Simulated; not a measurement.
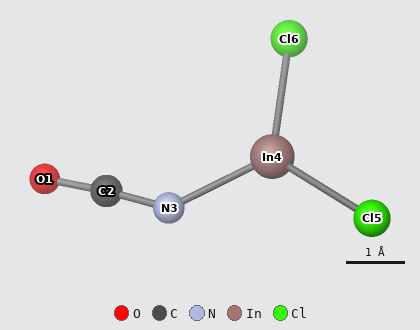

*The structure as given in the input (ball-and-stick view, seen at a tilt; atoms are numbered from 1 in the order of the input). Sticks mark near contacts.*

Bond lengths as drawn: Cl–In 2.29 Å, C–N 1.21 Å, C–O 1.16 Å and In–N 2.00 Å.

# Run report: CCl2InNO, molecular dynamics (part 1 of 2)

CCl2InNO, computed with UKS revPBE/def2-SVP.

The geometry comes from this level: PBE0-D4/def2-TZVP. Figures and captions count atoms from 1; the log counts them from 0 in places.

### Log
```
Functional definition: revPBE
  name "revPBE"
  cite "Zhang & Yang, Phys. Rev. Lett. 80, 890 (1998) doi:10.1103/PhysRevLett.80.890"
  cite "Perdew, Burke & Ernzerhof, Phys. Rev. Lett. 77, 3865 (1996) doi:10.1103/PhysRevLett.77.3865"
  parameter kappa = 1.245
  parameter beta = 0.06672455060314922
  exchange = pbe_x(kappa = kappa, mu = beta*pi^2/3)
  correlation = pbe_c(beta = beta)
1179 factors; their error is unknown
mean field evaluation 1: about -34772.3370 eV, gradient 4.4e1 eV
mean field evaluation 2: about -34696.1416 eV, gradient 1.1e2 eV
mean field evaluation 4: about -34778.8342 eV, gradient 2.0e1 eV
mean field evaluation 8: about -34780.4094 eV, gradient 2.6e-1 eV
mean field evaluation 16: about -34780.3609 eV, gradient 5.6e-5 eV
mean field -34780.36094152 eV, -1278.1546896256 hartree, gradient 1.1e-5 eV, S^2 0.000000; 0 other end points of the search recorded, 0 dependent functions left out
the calculation of the forces begins
reference -34780.36099490 eV, -1278.1546915871 hartree; 38, 38 occupied and 66, 66 virtual orbitals, 1179 factors
md step     0: t =     0.00 fs  T =  1500.0 K  F+E_penalty+E_count = -34780.36094152 eV  E_kin = 0.775560 eV  conserved = -34779.58538153 eV  (31 SCF iters)
these checks for a lower state are left out or cut short: starts, cluster_reference, orbital_swaps, neighbouring_geometries, increment
1179 factors; their error is unknown
mean field -34780.23411419 eV, -1278.1500288072 hartree, gradient 1.6e-5 eV, S^2 0.000000; 0 other end points of the search recorded, 0 dependent functions left out
the calculation of the forces begins
reference -34780.23416750 eV, -1278.1500307663 hartree; 38, 38 occupied and 66, 66 virtual orbitals, 1179 factors
md step     1: t =     2.00 fs  T =  1299.2 K  F+E_penalty+E_count = -34780.23411419 eV  E_kin = 0.671742 eV  conserved = -34779.56238101 eV  (31 SCF iters)
[... from here on the SCF iterations and repeated set-up lines of each step are left out, up to the last step ...]
md step     2: t =     4.00 fs  T =  1221.4 K  F+E_penalty+E_count = -34780.19397364 eV  E_kin = 0.631496 eV  conserved = -34779.56255936 eV  (31 SCF iters)
md step     3: t =     6.00 fs  T =  1279.3 K  F+E_penalty+E_count = -34780.24492378 eV  E_kin = 0.661450 eV  conserved = -34779.58371830 eV  (32 SCF iters)
md step     4: t =     8.00 fs  T =  1052.2 K  F+E_penalty+E_count = -34780.11348313 eV  E_kin = 0.544050 eV  conserved = -34779.56991036 eV  (32 SCF iters)
md step     5: t =    10.00 fs  T =   775.1 K  F+E_penalty+E_count = -34779.95882142 eV  E_kin = 0.400760 eV  conserved = -34779.55883166 eV  (32 SCF iters)
md step     6: t =    12.00 fs  T =   731.2 K  F+E_penalty+E_count = -34779.94314992 eV  E_kin = 0.378036 eV  conserved = -34779.56627345 eV  (33 SCF iters)
md step     7: t =    14.00 fs  T =   769.6 K  F+E_penalty+E_count = -34779.96906522 eV  E_kin = 0.397919 eV  conserved = -34779.57285494 eV  (33 SCF iters)
md step     8: t =    16.00 fs  T =   726.3 K  F+E_penalty+E_count = -34779.94043617 eV  E_kin = 0.375547 eV  conserved = -34779.56729768 eV  (33 SCF iters)
md step     9: t =    18.00 fs  T =   752.2 K  F+E_penalty+E_count = -34779.94480188 eV  E_kin = 0.388916 eV  conserved = -34779.55914550 eV  (32 SCF iters)
md step    10: t =    20.00 fs  T =   984.4 K  F+E_penalty+E_count = -34780.07866051 eV  E_kin = 0.508963 eV  conserved = -34779.57413884 eV  (33 SCF iters)
md step    11: t =    22.00 fs  T =  1095.1 K  F+E_penalty+E_count = -34780.14065697 eV  E_kin = 0.566187 eV  conserved = -34779.58048014 eV  (31 SCF iters)
md step    12: t =    24.00 fs  T =  1007.3 K  F+E_penalty+E_count = -34780.06945766 eV  E_kin = 0.520817 eV  conserved = -34779.55636447 eV  (32 SCF iters)
md step    13: t =    26.00 fs  T =  1170.2 K  F+E_penalty+E_count = -34780.16278281 eV  E_kin = 0.605045 eV  conserved = -34779.56738900 eV  (32 SCF iters)
md step    14: t =    28.00 fs  T =  1384.5 K  F+E_penalty+E_count = -34780.28804012 eV  E_kin = 0.715833 eV  conserved = -34779.58424372 eV  (32 SCF iters)
md step    15: t =    30.00 fs  T =  1274.2 K  F+E_penalty+E_count = -34780.21280221 eV  E_kin = 0.658815 eV  conserved = -34779.56857576 eV  (32 SCF iters)
md step    16: t =    32.00 fs  T =  1109.5 K  F+E_penalty+E_count = -34780.12026074 eV  E_kin = 0.573677 eV  conserved = -34779.56354804 eV  (33 SCF iters)
md step    17: t =    34.00 fs  T =  1046.7 K  F+E_penalty+E_count = -34780.09343355 eV  E_kin = 0.541173 eV  conserved = -34779.57150231 eV  (33 SCF iters)
md step    18: t =    36.00 fs  T =   928.1 K  F+E_penalty+E_count = -34780.02900605 eV  E_kin = 0.479889 eV  conserved = -34779.57058247 eV  (34 SCF iters)
md step    19: t =    38.00 fs  T =   752.4 K  F+E_penalty+E_count = -34779.92930607 eV  E_kin = 0.388996 eV  conserved = -34779.56381378 eV  (34 SCF iters)
md step    20: t =    40.00 fs  T =   692.8 K  F+E_penalty+E_count = -34779.89317580 eV  E_kin = 0.358224 eV  conserved = -34779.56036970 eV  (33 SCF iters)
md step    21: t =    42.00 fs  T =   820.8 K  F+E_penalty+E_count = -34779.96580783 eV  E_kin = 0.424370 eV  conserved = -34779.56904643 eV  (33 SCF iters)
md step    22: t =    44.00 fs  T =   898.3 K  F+E_penalty+E_count = -34780.01563494 eV  E_kin = 0.464472 eV  conserved = -34779.58144061 eV  (32 SCF iters)
md step    23: t =    46.00 fs  T =   700.3 K  F+E_penalty+E_count = -34779.89572408 eV  E_kin = 0.362060 eV  conserved = -34779.56658036 eV  (32 SCF iters)
md step    24: t =    48.00 fs  T =   593.9 K  F+E_penalty+E_count = -34779.82650949 eV  E_kin = 0.307081 eV  conserved = -34779.55464129 eV  (33 SCF iters)
md step    25: t =    50.00 fs  T =   781.6 K  F+E_penalty+E_count = -34779.94498250 eV  E_kin = 0.404128 eV  conserved = -34779.57870631 eV  (33 SCF iters)
md step    26: t =    52.00 fs  T =   846.6 K  F+E_penalty+E_count = -34779.96556654 eV  E_kin = 0.437736 eV  conserved = -34779.56899611 eV  (34 SCF iters)
md step    27: t =    54.00 fs  T =   889.9 K  F+E_penalty+E_count = -34779.97846726 eV  E_kin = 0.460134 eV  conserved = -34779.56322631 eV  (33 SCF iters)
md step    28: t =    56.00 fs  T =  1028.5 K  F+E_penalty+E_count = -34780.05977853 eV  E_kin = 0.531760 eV  conserved = -34779.57723253 eV  (34 SCF iters)
md step    29: t =    58.00 fs  T =   974.2 K  F+E_penalty+E_count = -34780.02464511 eV  E_kin = 0.503678 eV  conserved = -34779.57487221 eV  (33 SCF iters)
these checks for a lower state are left out or cut short: starts, cluster_reference, orbital_swaps, neighbouring_geometries, increment
1179 factors; their error is unknown
mean field -34779.88071238 eV, -1278.1370415302 hartree, gradient 1.5e-5 eV, S^2 0.000000; 0 other end points of the search recorded, 0 dependent functions left out
the calculation of the forces begins
reference -34779.88076455 eV, -1278.1370434472 hartree; 38, 38 occupied and 66, 66 virtual orbitals, 1179 factors
1179 factors; their error is unknown
mean field evaluation 256: about -34778.3519 eV, gradient 1.8e1 eV
mean field -34779.88071238 eV, -1278.1370415303 hartree, gradient 1.5e-5 eV, S^2 0.000000; 1 other end points of the search recorded, 0 dependent functions left out
the calculation of the forces begins
reference -34779.88076455 eV, -1278.1370434472 hartree; 38, 38 occupied and 66, 66 virtual orbitals, 1179 factors
md step    30: t =    60.00 fs  T =   726.2 K  F+E_penalty+E_count = -34779.88071238 eV  E_kin = 0.375476 eV  conserved = -34779.56329239 eV  (34 SCF iters)
```

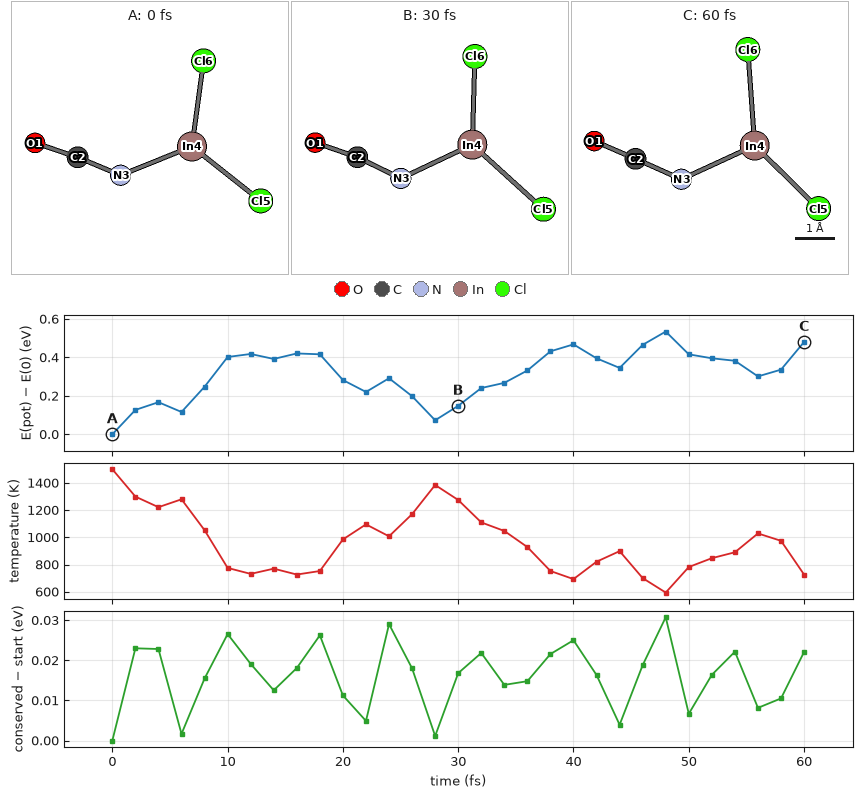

*Frames of the molecular dynamics (ball-and-stick, seen at a tilt) above the curves, on which the letters mark them.*

The trajectory kept here has 31 frames over 60 fs. The temperature starts at 1500 K, ranges from 594 to 1500 K and averages 879 K over the second half. The potential energy ends 0.480 eV above its first value. The conserved quantity stays within 0.031 eV. After an unweighted best fit of the last frame on the first, the root-mean-square displacement is 0.24 Å.

```
Total energy: -34779.88076455 eV, -1278.1370434472 hartree
Atom 0 at     1.003654    -2.141599     1.708612 Å, force     0.434528     0.757922    -1.369467 eV/Å
Atom 1 at     0.951719    -1.443889     0.736985 Å, force    -1.603550     2.307974    -2.767058 eV/Å
Atom 2 at     0.791638    -0.725608    -0.355281 Å, force     0.705637    -2.526105     3.987917 eV/Å
Atom 3 at    -0.533927     0.925645    -0.629190 Å, force     0.142422    -0.323558     1.687049 eV/Å
Atom 4 at    -0.573936     1.476240    -2.903398 Å, force    -0.170791     0.201036    -0.035867 eV/Å
Atom 5 at    -1.478076     1.787783     1.573121 Å, force     0.491754    -0.417269    -1.502574 eV/Å
Dipole moment:    -0.136402     0.200351    -0.231433 e Å
```

### Trajectory as extended XYZ (Å, eV, eV/Å), 31 frames, from step=0 to step=30
```
6
Properties=species:S:1:pos:R:3:forces:R:3 step=0 time_fs=0.0 energy=-34780.36094 temperature=1500.0
O     1.1987   -2.1321    1.6175    0.6029  -1.2618   1.6154
C     0.8798   -1.4560    0.7253   -0.0534   0.0579   0.0838
N     0.5945   -0.8082   -0.2527   -0.0492   0.4244  -1.4906
In   -0.4887    0.8479   -0.5688    0.0198  -0.0218  -0.0282
Cl   -0.6710    1.6348   -2.7072   -0.0850   0.3432  -0.9011
Cl   -1.5133    1.9136    1.1858   -0.4350   0.4582   0.7207
6
Properties=species:S:1:pos:R:3:forces:R:3 step=1 time_fs=2.0 energy=-34780.23411 temperature=1299.2
O     1.1781   -2.1290    1.5988    1.7040  -3.5254   4.5801
C     0.9036   -1.4363    0.7489   -1.8370   3.2528  -4.5246
N     0.5844   -0.7998   -0.2575    0.7342  -0.6909   0.1386
In   -0.4907    0.8486   -0.5633    0.0125   0.1578  -0.4882
Cl   -0.6671    1.6322   -2.7267   -0.0712   0.2322  -0.5769
Cl   -1.5056    1.9024    1.1898   -0.5423   0.5735   0.8711
6
Properties=species:S:1:pos:R:3:forces:R:3 step=2 time_fs=4.0 energy=-34780.19397 temperature=1221.4
O     1.1617   -2.1344    1.5913    1.6609  -3.3388   4.3829
C     0.9214   -1.4061    0.7580   -2.0522   3.0570  -4.6954
N     0.5763   -0.7932   -0.2619    1.1069  -0.8947   0.5354
In   -0.4926    0.8494   -0.5579   -0.0330   0.3920  -0.9530
Cl   -0.6633    1.6298   -2.7469   -0.0581   0.1253  -0.2629
Cl   -1.4984    1.8918    1.1948   -0.6244   0.6592   0.9930
6
Properties=species:S:1:pos:R:3:forces:R:3 step=3 time_fs=6.0 energy=-34780.24492 temperature=1279.3
O     1.1492   -2.1479    1.5942    0.8794  -0.5529   1.4228
C     0.9327   -1.3662    0.7519   -1.0169  -0.5494  -0.8316
N     0.5713   -0.7892   -0.2649    0.9659  -0.2741  -0.2988
In   -0.4946    0.8503   -0.5529   -0.1082   0.6410  -1.4076
Cl   -0.6595    1.6276   -2.7674   -0.0439   0.0247   0.0355
Cl   -1.4920    1.8820    1.2008   -0.6763   0.7107   1.0797
6
Properties=species:S:1:pos:R:3:forces:R:3 step=4 time_fs=8.0 energy=-34780.11348 temperature=1052.2
O     1.1389   -2.1627    1.6006    0.3296   2.0636  -1.1087
C     0.9406   -1.3280    0.7432   -0.0602  -4.0384   2.8651
N     0.5690   -0.7859   -0.2686    0.6610   0.4319  -1.3969
In   -0.4967    0.8515   -0.5483   -0.1876   0.8613  -1.8068
Cl   -0.6558    1.6254   -2.7878   -0.0316  -0.0627   0.3050
Cl   -1.4862    1.8729    1.2080   -0.7111   0.7442   1.1422
6
Properties=species:S:1:pos:R:3:forces:R:3 step=5 time_fs=10.0 energy=-34779.95882 temperature=775.1
O     1.1294   -2.1726    1.6044    0.1911   3.2880  -2.1310
C     0.9484   -1.3027    0.7437    0.0465  -5.3506   3.8539
N     0.5685   -0.7814   -0.2762    0.7768   0.3869  -1.3345
In   -0.4987    0.8529   -0.5443   -0.2494   1.0355  -2.1135
Cl   -0.6522    1.6231   -2.8079   -0.0253  -0.1322   0.5367
Cl   -1.4812    1.8646    1.2164   -0.7397   0.7725   1.1884
6
Properties=species:S:1:pos:R:3:forces:R:3 step=6 time_fs=12.0 energy=-34779.94315 temperature=731.2
O     1.1203   -2.1745    1.6030    0.3234   3.1804  -1.8733
C     0.9563   -1.2947    0.7565   -0.6822  -4.4884   2.1016
N     0.5701   -0.7758   -0.2875    1.4197  -0.4459   0.1383
In   -0.5009    0.8547   -0.5411   -0.2721   1.1413  -2.3141
Cl   -0.6485    1.6207   -2.8275   -0.0256  -0.1844   0.7305
Cl   -1.4771    1.8572    1.2261   -0.7632   0.7969   1.2170
6
Properties=species:S:1:pos:R:3:forces:R:3 step=7 time_fs=14.0 energy=-34779.96906 temperature=769.6
O     1.1120   -2.1687    1.5971    0.6246   1.8601  -0.5369
C     0.9621   -1.3011    0.7762   -1.6584  -2.2246  -0.9960
N     0.5756   -0.7714   -0.2985    2.0686  -1.3562   1.8357
In   -0.5032    0.8569   -0.5386   -0.2298   1.1345  -2.4167
Cl   -0.6449    1.6181   -2.8462   -0.0295  -0.2241   0.8920
Cl   -1.4737    1.8506    1.2372   -0.7755   0.8102   1.2220
6
Properties=species:S:1:pos:R:3:forces:R:3 step=8 time_fs=16.0 energy=-34779.94044 temperature=726.3
O     1.1052   -2.1585    1.5898    0.9984  -0.2796   1.5056
C     0.9625   -1.3146    0.7926   -2.3604   0.4990  -4.0245
N     0.5869   -0.7708   -0.3044    2.2732  -1.7495   2.7418
In   -0.5055    0.8594   -0.5369   -0.1115   0.9860  -2.4459
Cl   -0.6414    1.6153   -2.8640   -0.0328  -0.2567   1.0296
Cl   -1.4712    1.8449    1.2496   -0.7669   0.8009   1.1934
6
Properties=species:S:1:pos:R:3:forces:R:3 step=9 time_fs=18.0 energy=-34779.94480 temperature=752.2
O     1.1008   -2.1489    1.5862    1.2311  -1.8396   3.0102
C     0.9553   -1.3265    0.7961   -2.4445   2.0295  -5.3496
N     0.6044   -0.7751   -0.3027    1.9136  -1.3878   2.5011
In   -0.5079    0.8623   -0.5361    0.0588   0.7265  -2.4336
Cl   -0.6378    1.6121   -2.8807   -0.0321  -0.2859   1.1522
Cl   -1.4695    1.8401    1.2633   -0.7268   0.7573   1.1197
```

A run of the calculation behind this (6 atoms in its input) took 43 s on 4 threads of Arm Neoverse V2. The command was `dft run in.yaml --threads 4 --pin off --events-out ev --progress --plain --max-ram 10444MiB`. The host was shared, and the program was a development build.
